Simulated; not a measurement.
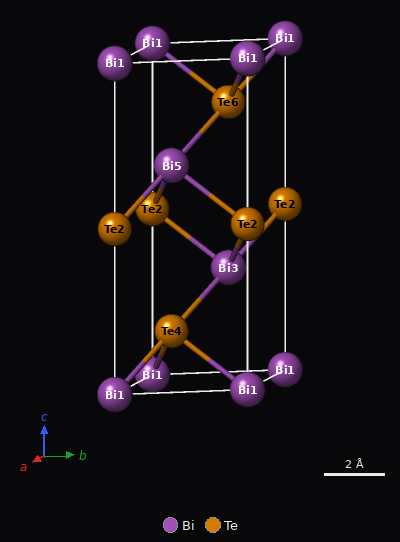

**Figure 1.** The input geometry of run 1 (ball-and-stick view of the cell of the calculation, seen slightly off an axis; atoms are numbered from 1 in the order of the input).

# Two runs on BiTe

System: BiTe (Fm-3m, 6 atoms in the cell).
Method of run 1: DFT PBE, scalar-relativistic, plane waves, PAW, no spin polarisation.

The structure derives from an entry of the Crystallography Open Database. Text and figures count atoms from 1; the logs count them from 0 in places.

## Input file, run 1
```yaml
crystal:
  lattice:
    - [4.5978828787, 0.0, 0.0]
    - [-2.2989414393, 3.9818833766, 0.0]
    - [0.0, 0.0, 11.2624669499]
  atoms:
    - { symbol: Bi, position: [0.0, 0.0, 0.0] }
    - { symbol: Te, position: [1.0, 0.0, 0.5] }
    - { symbol: Bi, position: [0.3333333333, 0.6666666667, 0.3333333333] }
    - { symbol: Te, position: [0.6666666667, 0.3333333333, 0.1666666667] }
    - { symbol: Bi, position: [0.6666666667, 0.3333333333, 0.6666666667] }
    - { symbol: Te, position: [0.3333333333, 0.6666666667, 0.8333333333] }
basis:
  ecutwfc: 420
kpoints:
  mp_grid: { grid: [12, 12, 4] }
hamiltonian:
  xc: pbe
scf:
  occupations: { method: gaussian, width: 0.1 }
output:
  forces: true
  stress: true
  eigenvalues: true
```

Command:
```bash
dft run input.yaml --threads 2 --pin off --max-ram 5120MiB --backend cpu --events-out ev --progress --plain --runs-dir out
```

Hardware: 2 threads of Intel Xeon (Granite Rapids), 32 GiB of memory available, shared host.

## Output, shortened to warnings, some set-up lines, iterations and results (run 1)
```
Basis set: ecut = 420 eV, 4075 PW (Γ), exchange–correlation on 64×64×160 points (8 copies of the dense FFT grid, shifted against one another)
Symmetry: 36 space group operations
k-points: 69 of 576
Initial density: superposition of atomic densities (neutral atoms: chi_scale 0, normalization atom), corrected by the library's trained network
[...]
SCF iter   1: F=—  HF=-58129.971253 eV  |F-HF|=—  |Δ(HF+E_count)|=         —  Δρ=1.08e-3  dr2=4.62e-3  ethr=1.77e-3  ⟨swp⟩=8.7  Hψ=16053  notcnv=0  defer=5
SCF iter   2: F=—  HF=-58129.967414 eV  |F-HF|=—  |Δ(HF+E_count)|=   3.84e-3  Δρ=6.60e-4  dr2=5.63e-4  ethr=4.97e-6  ⟨swp⟩=2.9  Hψ=7962  notcnv=0  defer=5
SCF iter   3: F=—  HF=-58129.967203 eV  |F-HF|=—  |Δ(HF+E_count)|=   2.11e-4  Δρ=1.90e-4  dr2=7.79e-5  ethr=6.06e-7  ⟨swp⟩=2.0  Hψ=6927  notcnv=0  defer=5
SCF iter   4: F=—  HF=-58129.967217 eV  |F-HF|=—  |Δ(HF+E_count)|=   1.40e-5  Δρ=5.36e-5  dr2=6.83e-6  ethr=8.38e-8  ⟨swp⟩=2.0  Hψ=5906  notcnv=0  defer=5
SCF iter   5: F=—  HF=-58129.967215 eV  |F-HF|=—  |Δ(HF+E_count)|=   2.67e-6  Δρ=1.37e-5  dr2=5.03e-7  ethr=7.35e-9  ⟨swp⟩=2.0  Hψ=6926  notcnv=0  defer=5
SCF iter   6: F=-58129.967214 eV  HF=-58129.967214 eV  |F-HF|=2.39e-9  |Δ(HF+E_count)|=   2.06e-7  Δρ=2.74e-6  dr2=1.14e-8  ethr=1.08e-10  ⟨swp⟩=10.3  Hψ=18659  notcnv=0
SCF 1 converged in 6 iterations: F = -58129.967214 eV  dr2 = 1.14e-8
SCF converged after 6 iterations
Free energy (F): -58129.967214 eV
Harris-Foulkes:  -58129.967214 eV  (|F-HF|=2.39e-9)
Internal energy: -58129.948335 eV  (E = F + TS)
E sigma→0 (E₀):  -58129.957775 eV
Entropy (-TS):   -0.018879 eV (-3.147 meV/atom)
Fermi energy:    9.582961 eV
--- Per-component energies (eV) ---
  E_band       = -1110.597581
  E_kinetic    = 1444.026221
  E_local      = -8355.039297  (includes V_loc(G=0)·N_el)
  E_nonlocal   = 749.637964
  E_hartree    = 3895.565686
  E_xc         = -825.966245
  E_vxc        = -743.793210  (∫ρ·V_xc dr)
  E_paw        = -45975.072961  (= ΣΔE_a)
  E_vpaw       = -1996.549555  (= ΣTr[D̂ρ^β])
  E_aug_tail   = -0.001701  (compensation charges beyond the density's cutoff)
  E_ewald      = -9063.098003
  E_smearing   = -0.018879  (= −TS)
  E_closure    = -0.000000  (closes the sum)
  Σ components = -58129.967214   (vs F -58129.967214, Δ=0.00e0)
--- Forces (eV/Å), atoms counted from 1 ---
  atom   1  Bi     0.00000000     0.00000000     0.00000000
  atom   2  Te     0.00000000    -0.00000000     0.00000000
  atom   3  Bi     0.00000000     0.00000000     0.00000000
  atom   4  Te    -0.00000000     0.00000000    -0.00000000
  atom   5  Bi    -0.00000000     0.00000000    -0.00000000
  atom   6  Te    -0.00000000    -0.00000000     0.00000000
  max |Σ_I F_I| component: 4.17e-26 eV/Å
--- Stress (GPa, compression-positive) ---
        0.009299      -0.000000       0.000000
       -0.000000       0.009299       0.000000
        0.000000       0.000000       0.028608
  P = ⅓ Tr σ = 0.0157 GPa (0.157 kbar)
```

For run 2 the input was changed thus:
```diff
-  mp_grid: { grid: [12, 12, 4] }
+  mp_grid: { grid: [21, 21, 8] }
```

Predict how the results change.

The free energy of run 2 is 0.8 meV per atom higher, which measures how much it depends on this numerical setting. The number of SCF iterations is the same. The irreducible k-points go from 69 to 351. On the same kind of shared host run 2 took about 5.1 times as long.

## Output, shortened to warnings, some set-up lines, iterations and results (run 2)
```
Basis set: ecut = 420 eV, 4075 PW (Γ), exchange–correlation on 64×64×160 points (8 copies of the dense FFT grid, shifted against one another)
Symmetry: 36 space group operations
k-points: 351 of 3528
Initial density: superposition of atomic densities (neutral atoms: chi_scale 0, normalization atom), corrected by the library's trained network
[...]
SCF iter   1: F=—  HF=-58129.966790 eV  |F-HF|=—  |Δ(HF+E_count)|=         —  Δρ=1.10e-3  dr2=4.92e-3  ethr=1.77e-3  ⟨swp⟩=8.7  Hψ=82015  notcnv=0  defer=10
SCF iter   2: F=—  HF=-58129.962826 eV  |F-HF|=—  |Δ(HF+E_count)|=   3.96e-3  Δρ=6.60e-4  dr2=5.79e-4  ethr=5.29e-6  ⟨swp⟩=2.9  Hψ=40306  notcnv=0  defer=9
SCF iter   3: F=—  HF=-58129.962656 eV  |F-HF|=—  |Δ(HF+E_count)|=   1.70e-4  Δρ=2.50e-4  dr2=1.30e-4  ethr=6.22e-7  ⟨swp⟩=2.0  Hψ=35248  notcnv=0  defer=9
SCF iter   4: F=—  HF=-58129.962598 eV  |F-HF|=—  |Δ(HF+E_count)|=   5.76e-5  Δρ=1.18e-4  dr2=2.73e-5  ethr=1.40e-7  ⟨swp⟩=2.0  Hψ=27408  notcnv=0  defer=9
SCF iter   5: F=—  HF=-58129.962641 eV  |F-HF|=—  |Δ(HF+E_count)|=   4.31e-5  Δρ=3.62e-5  dr2=2.71e-6  ethr=2.93e-8  ⟨swp⟩=2.0  Hψ=35224  notcnv=0  defer=9
SCF iter   6: F=-58129.962640 eV  HF=-58129.962640 eV  |F-HF|=7.69e-8  |Δ(HF+E_count)|=   1.29e-6  Δρ=7.37e-6  dr2=8.21e-8  ethr=1.08e-10  ⟨swp⟩=9.5  Hψ=112738  notcnv=0
SCF 1 converged in 6 iterations: F = -58129.962640 eV  dr2 = 8.21e-8
SCF converged after 6 iterations
Free energy (F): -58129.962640 eV
Harris-Foulkes:  -58129.962640 eV  (|F-HF|=7.69e-8)
Internal energy: -58129.940097 eV  (E = F + TS)
E sigma→0 (E₀):  -58129.951369 eV
Entropy (-TS):   -0.022543 eV (-3.757 meV/atom)
Fermi energy:    9.594840 eV
--- Per-component energies (eV) ---
  E_band       = -1110.605217
  E_kinetic    = 1444.038193
  E_local      = -8355.047033  (includes V_loc(G=0)·N_el)
  E_nonlocal   = 749.642989
  E_hartree    = 3895.576525
  E_xc         = -825.970510
  E_vxc        = -743.799140  (∫ρ·V_xc dr)
  E_paw        = -45975.080555  (= ΣΔE_a)
  E_vpaw       = -1996.564779  (= ΣTr[D̂ρ^β])
  E_aug_tail   = -0.001701  (compensation charges beyond the density's cutoff)
  E_ewald      = -9063.098003
  E_smearing   = -0.022543  (= −TS)
  E_closure    = -0.000000  (closes the sum)
  Σ components = -58129.962640   (vs F -58129.962640, Δ=0.00e0)
--- Forces (eV/Å), atoms counted from 1 ---
  atom   1  Bi     0.00000000     0.00000000     0.00000000
  atom   2  Te     0.00000000     0.00000000     0.00000000
  atom   3  Bi     0.00000000     0.00000000     0.00000000
  atom   4  Te    -0.00000000    -0.00000000     0.00000000
  atom   5  Bi    -0.00000000     0.00000000    -0.00000000
  atom   6  Te     0.00000000     0.00000000     0.00000000
  max |Σ_I F_I| component: 2.59e-26 eV/Å
--- Stress (GPa, compression-positive) ---
        0.017800      -0.000000       0.000000
       -0.000000       0.017800       0.000000
        0.000000       0.000000       0.004174
  P = ⅓ Tr σ = 0.0133 GPa (0.133 kbar)
```

## The two runs side by side

```csv
quantity,run 1,run 2
outcome,converged,converged
free energy per atom (eV),−9688.3279,−9688.3271
"energy per atom, smearing taken to zero (eV)",−9688.3263,−9688.3252
gap on the mesh (eV),0.00,0.00
pressure (GPa),0.02,0.01
largest force (eV/Å),0.000,0.000
SCF iterations,6,6
irreducible k-points,69,351
plane waves at Γ,4075,4075
wall time (shared host),9.2 s,47 s
```

For both runs: Spin–orbit coupling is left out, which matters for Bi.
